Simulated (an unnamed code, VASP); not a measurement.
# Cross-check of FeNi (Tetrataenite) between VASP and the unnamed code

One calculation is typed for both programs; each brings its own data sets and cutoff. How far apart do they land? The cell comes out of the VASP series on this material, whose earlier steps may have relaxed, scaled or displaced it; both programs get it as it stands.

Main program and level: unnamed code; plane waves, with VASP 6.6.1 beside it; relaxation of cell and atoms at PBEsol and relaxation of cell and atoms at PBE.

## (1) The starting structure

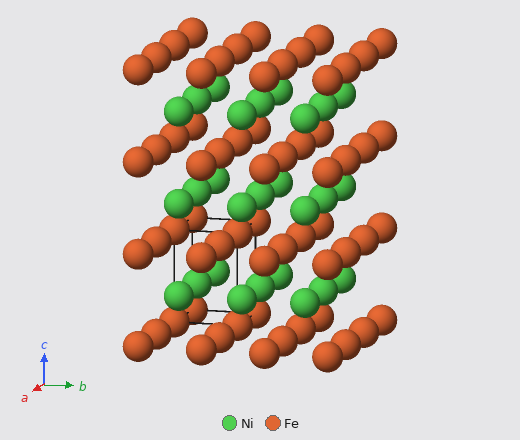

Start, viewed slightly off an axis; nickel green, iron orange. 3×3×3 cells are drawn. Some periodic images of atoms are drawn too.

## (2) VASP: relaxation of cell and atoms, PBEsol

The relaxed volume is the usual yardstick between codes: its relative difference is about their pressure difference at one cell divided by the bulk modulus.

Lines of VASP's logs that name or quote its potential files are left out.

Contents of INCAR:

```
SYSTEM = FeNi
PREC = Accurate
ENCUT = 450
EDIFF = 1E-06
NELM = 100
ISMEAR = 1
SIGMA = 0.15
LREAL = .FALSE.
ALGO = Normal
GGA = PS
NBANDS = 16
ISPIN = 2
MAGMOM = 1 3
LMAXMIX = 4
LORBIT = 11
LWAVE = .FALSE.
LCHARG = .FALSE.
KPAR = 4
IBRION = 2
NSW = 50
ISIF = 3
EDIFFG = -0.006
```

Contents of POSCAR:

```
FeNi
1.0
    2.4680860064      0.0000000000      0.0000000000
    0.0000000000      2.4680860064      0.0000000000
    0.0000000000      0.0000000000      3.5321317086
Ni Fe
1 1
Direct
    0.5000000000      0.5000000000      0.5000000000
    0.0000000000      0.0000000000      0.0000000000
```

Contents of KPOINTS:

```
Automatic mesh
0
Gamma
18 18 12
0 0 0
```

PAW data sets: Ni and Fe (PBE family, release 64).

The run is started by

```sh
$ mpirun -np 4 vasp_std
```

Numbers of over 12 decimals in the logs are rounded to 6 here.

What it wrote:

```text
[banner, memory and clock lines left out]
running    4 mpi-ranks, on    1 nodes
 distrk:  each k-point on    1 cores,    4 groups
 distr:  one band on    1 cores,    1 groups

 POSCAR found type information on POSCAR NiFe
 POSCAR found :  2 types and       2 ions
|                                                                             |
|               ----> ADVICE to this user running VASP <----                  |
|                                                                             |
|     You enforced a specific xc type in the INCAR file but a different       |
|     [... a line on the potential file left out ...]
|     I HOPE YOU KNOW WHAT YOU ARE DOING!                                     |
|                                                                             |

 LDA part: xc-table for (Slater+PW92), standard interpolation
 POSCAR, INCAR and KPOINTS ok, starting setup
 FFT: planning ... GRIDC
 FFT: planning ... GRID_SOFT
 FFT: planning ... GRID
 WAVECAR not read
 entering main loop
       N       E                     dE             d eps       ncg     rms          rms(c)
DAV:   1     0.691915469724E+02    0.69192E+02   -0.80639E+03 26488   0.142E+03
DAV:   2    -0.155729568228E+02   -0.84765E+02   -0.77765E+02 24768   0.230E+02
DAV:   3    -0.175138518620E+02   -0.19409E+01   -0.19026E+01 30360   0.482E+01
DAV:   4    -0.175330857434E+02   -0.19234E-01   -0.19230E-01 32352   0.387E+00
DAV:   5    -0.175334096616E+02   -0.32392E-03   -0.32392E-03 30992   0.452E-01    0.167E+01
DAV:   6    -0.156828421555E+02    0.18506E+01   -0.12955E+01 26144   0.768E+01    0.989E+00
DAV:   7    -0.165950377573E+02   -0.91220E+00   -0.62203E+00 32120   0.732E+01    0.197E+01
DAV:   8    -0.151766584266E+02    0.14184E+01   -0.29513E+00 32904   0.516E+01    0.388E+00
DAV:   9    -0.151717040241E+02    0.49544E-02   -0.11711E-01 30152   0.518E+00    0.185E+00
DAV:  10    -0.151597321713E+02    0.11972E-01   -0.10422E-02 39840   0.218E+00    0.649E-01
DAV:  11    -0.151584196581E+02    0.13125E-02   -0.10647E-03 37064   0.614E-01    0.198E-01
DAV:  12    -0.151584672026E+02   -0.47544E-04   -0.25967E-04 36184   0.280E-01    0.741E-02
DAV:  13    -0.151584740383E+02   -0.68357E-05   -0.20748E-05 30760   0.953E-02    0.313E-02
DAV:  14    -0.151584769173E+02   -0.28790E-05   -0.29055E-06 24712   0.308E-02    0.130E-02
DAV:  15    -0.151584766893E+02    0.22798E-06   -0.57251E-07 13672   0.134E-02
   1 F= -.15158477E+02 E0= -.15158616E+02  d E =-.151585E+02  mag=     3.1654
 curvature:   0.00 expect dE= 0.000E+00 dE for cont linesearch  0.000E+00
 trial: gam= 0.00000 g(F)=  0.000E+00 g(S)=  0.344E-05 ort = 0.000E+00 (trialstep = 0.100E+01)
 search vector abs. value=  0.344E-05
 reached required accuracy - stopping structural energy minimisation
```

Parts of OUTCAR (step 2):

```text
ion  position               nearest neighbor table
   1  0.500  0.500  0.500-   2 2.48   2 2.48   2 2.48   2 2.48   2 2.48   2 2.48   2 2.48   2 2.48

  LATTYP: Found a simple tetragonal cell.
 ALAT       =     2.4680860064
 C/A-ratio  =     1.4311218083

 Subroutine GETGRP returns: Found 16 space group operations
 (whereof 16 operations were pure point group operations)

The static configuration has the point symmetry D_4h.

 Found    385 irreducible k-points:

   k-points           NKPTS =    385   k-points in BZ     NKDIM =    385   number of bands    NBANDS=     16

   dimension x,y,z NGX =    18 NGY =   18 NGZ =   24
   dimension x,y,z NGXF=    36 NGYF=   36 NGZF=   48

   ENCUT  =  450.0 eV  33.07 Ry    5.75 a.u.   4.27  4.27  6.11*2*pi/ulx,y,z

   NELECT =      18.0000    total number of electrons

 k-points in reciprocal lattice and weights: Automatic mesh
   0.00000000  0.00000000  0.00000000       0.000
   0.05555556  0.00000000  0.00000000       0.001
   0.11111111  0.00000000  0.00000000       0.001
   0.16666667  0.00000000  0.00000000       0.001
   0.22222222  0.00000000  0.00000000       0.001
   0.27777778  0.00000000  0.00000000       0.001
   0.33333333  0.00000000  0.00000000       0.001
   0.38888889  0.00000000  0.00000000       0.001
   0.44444444  0.00000000  0.00000000       0.001
[...]
0.50000000  0.44444444  0.50000000       0.001
   0.50000000  0.50000000  0.50000000       0.000

 average (electrostatic) potential at core
       1 -83.2650       2 -41.1230

 E-fermi :   7.9200

 spin component 1
 k-point     1 :       0.0000    0.0000    0.0000
  band No.  band energies     occupation
    ...
      7       6.3747      1.00000
      8       6.5831      1.00000
      9       7.3680      1.00000
     10       7.5904      1.00402
     11       7.5904      1.00402
     12      10.1880     -0.00000
     13      17.4629      0.00000
     14      23.0637      0.00000
     15      23.0637      0.00000
     16      28.1337      0.00000

 k-point     2 :       0.0556    0.0000    0.0000
  band No.  band energies     occupation
    ...
      7       6.3775      1.00000
      8       6.5621      1.00000
      9       7.3269      1.00000
     10       7.3679      1.00000
     11       7.5759      1.00276
     12      10.4906     -0.00000
     13      17.4763      0.00000
     14      22.2633      0.00000
     15      23.1935      0.00000
     16      28.5900      0.00000

 k-point     3 :       0.1111    0.0000    0.0000
  band No.  band energies     occupation
    ...
      7       6.3927      1.00000
      8       6.5020      1.00000
      9       6.8870      1.00000
     10       7.2106      1.00000
     11       7.5323      1.00079
     12      11.2121      0.00000
     13      17.5082      0.00000
     14      20.5935      0.00000
     15      23.5760      0.00000
     16      29.2006      0.00000

 k-point     4 :       0.1667    0.0000    0.0000
  band No.  band energies     occupation
    ...
      7       6.3592      1.00000
      8       6.4118      1.00000
      9       6.4440      1.00000
     10       7.0371      1.00000
     11       7.4604      1.00006
     12      12.1424      0.00000
     13      17.4540      0.00000
     14      18.8458      0.00000
     15      24.1930      0.00000
     16      29.0835      0.00000

 k-point     5 :       0.2222    0.0000    0.0000
  band No.  band energies     occupation
    ...
      7       5.8702      1.00000
      8       6.3044      1.00000
      9       6.5743      1.00000
     10       6.8311      1.00000
     11       7.3611      1.00000
     12      13.1979      0.00000
     13      16.4221      0.00000
     14      18.1543      0.00000
     15      25.0191      0.00000
     16      27.5658      0.00000

 k-point     6 :       0.2778    0.0000    0.0000
  band No.  band energies     occupation
    ...
      7       5.7790      1.00000
      8       6.1944      1.00000
      9       6.6182      1.00000
     10       6.8191      1.00000
     11       7.2363      1.00000
     12      14.3472      0.00000
     13      14.7070      0.00000
     14      18.3343      0.00000
     15      25.9493      0.00000
     16      26.0275      0.00000

  Total        0.0007383      0.0007383      0.0118943      0.0000000      0.0000000      0.0000000
  in kB        0.0549773      0.0549773      0.8857137      0.0000000      0.0000000      0.0000000
  external PRESSURE =       0.3318894 kB  Pullay stress =       0.0000000 kB

  energy-cutoff  :      450.00
  volume of cell :       21.52
      direct lattice vectors                 reciprocal lattice vectors
     2.468086006  0.000000000  0.000000000     0.405172266  0.000000000  0.000000000
     0.000000000  2.468086006  0.000000000     0.000000000  0.405172266  0.000000000
     0.000000000  0.000000000  3.532131709     0.000000000  0.000000000  0.283115150

 POSITION                                       TOTAL-FORCE (eV/Angst)
 -----------------------------------------------------------------------------------
      1.23404      1.23404      1.76607         0.000000      0.000000      0.000000
      0.00000      0.00000      0.00000         0.000000      0.000000      0.000000
 -----------------------------------------------------------------------------------
    total drift:                                0.000000     -0.000000     -0.000000

  FREE ENERGIE OF THE ION-ELECTRON SYSTEM (eV)
  ---------------------------------------------------
  free  energy   TOTEN  =       -15.1584766893 eV

  energy  without entropy=      -15.1588943119  energy(sigma->0) =      -15.15861590

 reached required accuracy - stopping structural energy minimisation

 total charge
# of ion       s       p       d       tot
------------------------------------------
    1        0.538   0.578   8.330   9.446
    2        0.495   0.544   6.231   7.270
--------------------------------------------------
tot          1.033   1.122  14.561  16.717

 magnetization (x)
# of ion       s       p       d       tot
------------------------------------------
    1       -0.027  -0.061   0.703   0.615
    2       -0.001  -0.020   2.558   2.537
--------------------------------------------------
tot         -0.028  -0.081   3.261   3.152

[... 6 further parts left out ...]
```

## (3) the unnamed code: relaxation of cell and atoms, PBEsol

The unnamed code runs on its default PAW (the set named soft_2) files.

The same cell, functional, mesh and smearing now go to the unnamed code, which takes its cutoff from its data sets.

Contents of input.yaml:

```yaml
crystal:
  lattice:
    - [2.4680860064, 0.0, 0.0]
    - [0.0, 2.4680860064, 0.0]
    - [0.0, 0.0, 3.5321317086]
  atoms:
    - { symbol: Ni, position: [0.5, 0.5, 0.5], spin: 1.0 }
    - { symbol: Fe, position: [0.0, 0.0, 0.0], spin: 3.0 }
hamiltonian:
  xc: pbesol
  pseudopotentials: { kind: paw }
magnetization:
  spin_polarized: true
kpoints:
  mp_grid: { grid: [18, 18, 12] }
scf:
  occupations: { method: methfessel_paxton, width: 0.15 }
relax:
  f_tol: 0.01
  max_steps: 60
  cell: { stress_tol: 0.05 }
output:
  forces: true
  stress: true
```

The run is started by

```sh
$ dft run input.yaml --threads 4 --pin off --max-ram 9216MiB --backend cpu --events-out ev --progress --plain --runs-dir out
```

What it wrote:

```text
Engine: dft, aarch64-unknown-linux-gnu
Pseudopotentials: kind: paw
Pseudopotential: Ni, paw, valence charge 18, recommended cutoff 420 eV (normal), Ni.paw
Pseudopotential: Fe, paw, valence charge 16, recommended cutoff 420 eV (normal), Fe.paw
Functional definition: PBEsol
  exchange = pbesol_x
  correlation = pbesol_c
Crystal: 2 atoms, lattice volume = 21.516 Å³
Basis set: ecut = 420 eV, 403 PW (Γ), exchange–correlation on 36×36×48 points (8 copies of the dense FFT grid, shifted against one another)
Bands: 23, of which v1, the nominal top of the filled ones, is band 17 counted from 1 (16 counted from 0)
Symmetry: 16 space group operations
Space group: P4/mmm (ITA 123), of the structure as read, at distance tolerance 2.8e-5 Å
Magnetic group: BNS 123.339 (UNI 999), of the structure as read, at distance tolerance 2.8e-5 Å
k-points: 385 of 3888
Non-local potential: Ni, projectors of the file, l = 0: 3, l = 1: 2, l = 2: 3, l = 3: 1
Non-local potential: Fe, projectors of the file, l = 0: 3, l = 1: 2, l = 2: 3, l = 3: 1
PAW form: soft (Blöchl's): semilocal exchange-correlation on the pseudo side does not see the compensation charge
PAW frozen core: Ni, regenerated for the run's functional, and the local potential with it (the file was generated under x = pbe(κ = 0.804, μ = 0.219515), c = pbe(β = 0.066725))
PAW frozen core: Fe, regenerated for the run's functional, and the local potential with it (the file was generated under x = pbe(κ = 0.804, μ = 0.219515), c = pbe(β = 0.066725))
PAW one-centre angular grid: Ni, 590 points (default); XC on 64 Gauss nodes
PAW one-centre angular grid: Fe, 590 points (default); XC on 64 Gauss nodes
Initial density: superposition of atomic densities (chi_scale 0.1, normalization cell)
Starting moments: Σ|m| = 4 μB on 2 of 2 sites
Initial wavefunctions: pseudopotential atomic-orbital guess
Functional: x = pbesol(κ = 0.804, μ = 0.123457), c = pbesol(β = 0.046)
SCF iter   1: F=—  HF=-10253.324796 eV  |F-HF|=—  |Δ(HF+E_count)|=         —  Δρ=7.80e-2 (↑6.52e-2 ↓7.80e-2)  dr2=2.54e0  dr2_m=8.01e-2  M=3.457 μB ∫|m|=3.598 μB  β_m=0.30  ethr=3.10e-3  ⟨swp⟩=4.6  Hψ=63498  notcnv=0
Mixer restart at iter 1: flushing history
preconditioner: auto → none  [metal: Δε(μ)=0.009 eV  Ē_g=9.327 eV  σ=0.150 eV  W_gap=0.03  n_scr=6 (ndim 8)  ℏωp=34.0 eV  f_vac=0.000  D(μ)=1.61/eV (n_scr^D=20)  sad-step TF]
SCF iter   2: F=—  HF=-10252.517327 eV  |F-HF|=—  |Δ(HF+E_count)|=   8.07e-1  Δρ=3.20e-2 (↑1.93e-2 ↓3.20e-2)  dr2=3.04e-1  dr2_m=4.01e-2  M=3.443 μB ∫|m|=3.609 μB  β_m=0.33  ethr=3.10e-3  ⟨swp⟩=2.5  Hψ=33012  notcnv=0  defer=922
SCF iter   3: F=—  HF=-10253.070780 eV  |F-HF|=—  |Δ(HF+E_count)|=   5.53e-1  Δρ=1.98e-2 (↑1.98e-2 ↓1.53e-2)  dr2=1.35e-1  dr2_m=2.29e-2  M=3.402 μB ∫|m|=3.597 μB  β_m=0.31  ethr=8.93e-4  ⟨swp⟩=2.3  Hψ=29013  notcnv=0  defer=922
SCF iter   4: F=—  HF=-10253.313260 eV  |F-HF|=—  |Δ(HF+E_count)|=         —  Δρ=2.61e-2 (↑1.08e-2 ↓2.61e-2)  dr2=8.10e-2  dr2_m=4.43e-2  M=3.243 μB ∫|m|=3.433 μB  β_m=0.31  ethr=3.98e-4  ⟨swp⟩=2.2  Hψ=30603  notcnv=0  defer=889
Mixer restart at iter 4: flushing history
SCF iter   5: F=—  HF=-10253.586589 eV  |F-HF|=—  |Δ(HF+E_count)|=   2.73e-1  Δρ=1.17e-2 (↑1.09e-2 ↓1.17e-2)  dr2=3.45e-2  dr2_m=1.60e-2  M=3.237 μB ∫|m|=3.439 μB  β_m=0.32  ethr=2.38e-4  ⟨swp⟩=2.0  Hψ=28935  notcnv=0  defer=886
SCF iter   6: F=—  HF=-10253.717014 eV  |F-HF|=—  |Δ(HF+E_count)|=   1.30e-1  Δρ=1.91e-2 (↑7.01e-3 ↓1.91e-2)  dr2=6.47e-2  dr2_m=1.82e-2  M=3.205 μB ∫|m|=3.414 μB  β_m=0.09  ethr=1.01e-4  ⟨swp⟩=2.6  Hψ=33874  notcnv=0  defer=850
SCF iter   7: F=—  HF=-10253.784123 eV  |F-HF|=—  |Δ(HF+E_count)|=   6.71e-2  Δρ=9.91e-3 (↑4.66e-3 ↓9.91e-3)  dr2=6.22e-3  dr2_m=9.21e-3  M=3.204 μB ∫|m|=3.418 μB  β_m=0.26  ethr=1.01e-4  ⟨swp⟩=2.1  Hψ=27520  notcnv=0  defer=841
SCF iter   8: F=—  HF=-10253.911554 eV  |F-HF|=—  |Δ(HF+E_count)|=   1.27e-1  Δρ=3.92e-3 (↑2.39e-3 ↓3.92e-3)  dr2=1.76e-3  dr2_m=1.50e-3  M=3.180 μB ∫|m|=3.408 μB  β_m=0.30  ethr=1.83e-5  ⟨swp⟩=2.2  Hψ=31173  notcnv=0  defer=845
SCF iter   9: F=—  HF=-10253.939914 eV  |F-HF|=—  |Δ(HF+E_count)|=   2.84e-2  Δρ=5.98e-4 (↑4.41e-4 ↓5.98e-4)  dr2=9.07e-5  dr2_m=1.58e-5  M=3.156 μB ∫|m|=3.395 μB  β_m=0.29  ethr=5.18e-6  ⟨swp⟩=2.0  Hψ=35995  notcnv=0  defer=841
SCF iter  10: F=—  HF=-10253.940140 eV  |F-HF|=—  |Δ(HF+E_count)|=   2.26e-4  Δρ=2.65e-4 (↑2.13e-4 ↓2.65e-4)  dr2=3.45e-6  dr2_m=8.47e-6  M=3.158 μB ∫|m|=3.396 μB  β_m=0.65  ethr=2.67e-7  ⟨swp⟩=2.1  Hψ=26288  notcnv=0  defer=837
SCF iter  11: F=—  HF=-10253.933361 eV  |F-HF|=—  |Δ(HF+E_count)|=         —  Δρ=3.25e-4 (↑8.10e-5 ↓3.25e-4)  dr2=2.20e-5  dr2_m=4.05e-6  M=3.158 μB ∫|m|=3.397 μB  β_m=0.65  ethr=1.01e-8  ⟨swp⟩=2.0  Hψ=29852  notcnv=0  defer=837
Mixer restart at iter 11: flushing history
iteration 11: the input's own smearing fills from here on; a Gaussian of 0.15 eV has filled iterations ahead of it
SCF iter  12: F=—  HF=-10253.933419 eV  |F-HF|=—  |Δ(HF+E_count)|=   5.75e-5  S|Δr|=    0.00e0  Δρ=1.46e-3 (↑7.14e-4 ↓1.46e-3)  dr2=8.82e-4  dr2_m=2.85e-5  M=3.157 μB ∫|m|=3.396 μB  β_m=0.38  ethr=1.01e-8  ⟨swp⟩=2.5  Hψ=31544  notcnv=0  defer=837  recentre
SCF iter  13: F=—  HF=-10253.933364 eV  |F-HF|=—  |Δ(HF+E_count)|=   5.46e-5  S|Δr|=    0.00e0  Δρ=4.69e-4 (↑2.00e-4 ↓4.69e-4)  dr2=8.07e-5  dr2_m=6.17e-6  M=3.158 μB ∫|m|=3.397 μB  β_m=0.27  ethr=1.01e-8  ⟨swp⟩=2.4  Hψ=31466  notcnv=0  defer=837
SCF iter  14: F=—  HF=-10253.933359 eV  |F-HF|=—  |Δ(HF+E_count)|=   5.05e-6  S|Δr|=    0.00e0  Δρ=9.56e-5 (↑3.26e-5 ↓9.56e-5)  dr2=7.49e-7  dr2_m=7.09e-7  M=3.158 μB ∫|m|=3.397 μB  β_m=0.35  ethr=1.01e-8  ⟨swp⟩=2.1  Hψ=24066  notcnv=0  defer=837
SCF iter  15: F=—  HF=-10253.933359 eV  |F-HF|=—  |Δ(HF+E_count)|=   1.20e-7  S|Δr|=    0.00e0  Δρ=2.13e-5 (↑1.60e-5 ↓2.13e-5)  dr2=4.51e-8  dr2_m=5.25e-8  M=3.158 μB ∫|m|=3.397 μB  β_m=0.49  ethr=2.94e-10  ⟨swp⟩=3.0  Hψ=65340  notcnv=0
SCF iter  16: F=-10253.933359 eV  HF=-10253.933359 eV  |F-HF|=2.80e-9  |Δ(HF+E_count)|=   5.50e-9  S|Δr|=    0.00e0  Δρ=5.74e-6 (↑5.74e-6 ↓4.66e-6)  dr2=5.34e-9  dr2_m=3.30e-9  M=3.158 μB ∫|m|=3.397 μB  ethr=1.33e-10  ⟨swp⟩=3.5  Hψ=48433  notcnv=0
SCF 1 converged in 16 iterations: F = -10253.933359 eV  dr2 = 5.34e-9
  greatest PAW one-centre occupation: 1.002 electrons in one spin orbital (limit 2), on the Fe atom at site 1 (counted from 0), in its partial waves of l = 1
relax step   1: F+E_penalty+E_count = -10253.93335918 eV  Δ(F+E_penalty+E_count) = +0.000e0 eV  max|allowed force component| = 2.465e-30 eV/Å  Δτ_max = 0.0000 Å  P = +0.051 GPa  Ω = 21.516 Å³  (16 SCF iters, dr2 threshold 1.00e-7 eV, accepted)
[...]
relax step   2: F+E_penalty+E_count = -10253.93336114 eV  Δ(F+E_penalty+E_count) = -1.954e-6 eV  max|allowed force component| = 1.972e-31 eV/Å  Δτ_max = 0.0000 Å  P = +0.022 GPa  Ω = 21.518 Å³  energy of the carried Pulay correction = -1.344e-6 eV  (5 SCF iters, dr2 threshold 4.71e-8 eV, accepted)
[...]
relax step   3: F+E_penalty+E_count = -10253.93336219 eV  Δ(F+E_penalty+E_count) = -1.056e-6 eV  max|allowed force component| = 9.466e-30 eV/Å  Δτ_max = 0.0000 Å  P = -0.000 GPa  Ω = 21.520 Å³  energy of the carried Pulay correction = -2.158e-6 eV  (5 SCF iters, dr2 threshold 1.43e-8 eV, accepted)
[...]
relax step   4: F+E_penalty+E_count = -10253.93336439 eV  Δ(F+E_penalty+E_count) = -2.202e-6 eV  max|allowed force component| = 9.861e-32 eV/Å  Δτ_max = 0.0000 Å  P = -0.001 GPa  Ω = 21.520 Å³  stress off target by 1.27e-3 GPa  SCF on the basis re-selected at this cell (its energy is not comparable with the rows above)  (7 SCF iters)
basis re-selected at this cell: Δ(F+E_penalty+E_count) = -2.202e-6 eV, ΔP = -0.000 GPa vs the last step (what re-selecting the basis moved, of the pressure what is left beyond the Pulay correction that the steps carried, after the strain that the cell walked since its last selection, with what the two solves' SCF thresholds leave and, on support functions, any second-order correction that the steps lacked; it is no m [...]
SCF converged after 7 iterations
Stability not checked: this state was not tested for a lower state beside it, because cold or Methfessel-Paxton smearing, or corrected tetrahedra, fill the levels in a way that the test cannot read (fill_not_monotonic; see scf.lower_state_search)
Magnetization: 3.1577 μB (18.5789 up, 15.4211 down)
Absolute magnetization: 3.3975 μB (∫|ρ↑−ρ↓|, with the PAW one-centre terms)
Spin contamination: 0.0667 ħ² per cell (⟨S²⟩ above its minimum at these occupations)
Per-site moments (μB) at R_I (Å): [(0.683267, 1.017896), (2.537654, 1.017896)]
Free energy (F): -10253.933364 eV
Harris-Foulkes:  -10253.933364 eV  (|F-HF|=7.28e-12)
Internal energy: -10253.934074 eV  (E = F + TS)
E sigma→0 (E₀):  -10253.933542 eV
Entropy (-TS):   0.000709 eV (0.355 meV/atom)
Fermi energy:    19.069699 eV
--- Per-component energies (eV) ---
  E_band       = -474.655495
  E_kinetic    = 634.015933
  E_local      = -5434.420433  (includes V_loc(G=0)·N_el)
  E_nonlocal   = 855.437845
  E_hartree    = 2275.327747
  E_xc         = -202.313413
  E_vxc        = -261.710381  (∫ρ·V_xc dr)
  E_paw        = -2928.807383  (= ΣΔE_a)
  E_vpaw       = -818.635105  (= ΣTr[D̂ρ^β])
  E_aug_tail   = 0.001293  (compensation charges beyond the density's cutoff)
  E_ewald      = -5453.552153
  E_core_change = 0.376491  (= ΣΔE_core)
  E_smearing   = 0.000709  (= −TS)
  E_closure    = -0.000000  (closes the sum)
  Σ components = -10253.933364   (vs F -10253.933364, Δ=0.00e0)
--- Forces (eV/Å), atoms counted from 1 ---
  atom   1  Ni     0.00000000     0.00000000     0.00000000
  atom   2  Fe     0.00000000     0.00000000     0.00000000
  max |Σ_I F_I| component: 1.97e-31 eV/Å
--- Stress (GPa, compression-positive) ---
       -0.001265       0.000000       0.000000
        0.000000      -0.001265       0.000000
        0.000000       0.000000       0.000022
  P = ⅓ Tr σ = -0.0008 GPa (-0.008 kbar)
--- Relaxed structure (3 steps of the walk, 3 accepted, 1 SCFs on fresh bases) ---
  F+E_penalty+E_count = -10253.93336439 eV   max|allowed force component| = 9.861e-32 eV/Å   (the final SCF, on the basis selected at the relaxed cell)
  cell:  # Å, volume = 21.5202 Å³
    - [2.467626, 0, 0.0]
    - [0, 2.467626, 0.0]
    - [0.0, 0.0, 3.534180]
  atoms:
    - { symbol: Ni, position: [0.5, 0.5, 0.5] }
    - { symbol: Fe, position: [0, 0, 0.0] }
```

Elapsed: 41 s, on 4 threads of Arm Neoverse N1, shared host; peak memory 0.58 GiB; 2.6 min of CPU time.

(Part 1 of 2 ends here.)

[Lines on the potential files, build, host, timing and source positions are cut from VASP's logs without a mark.]

[Logs are printed without paths, hosts, clocks, repeated set-up lines and the standing remarks that a program may print on its own settings, such as how far it seeks lower states.]

[Hosts, paths, dates, database ids (printed as entryN), source tags and the programs' standing remarks are cut or masked in the printed files.]
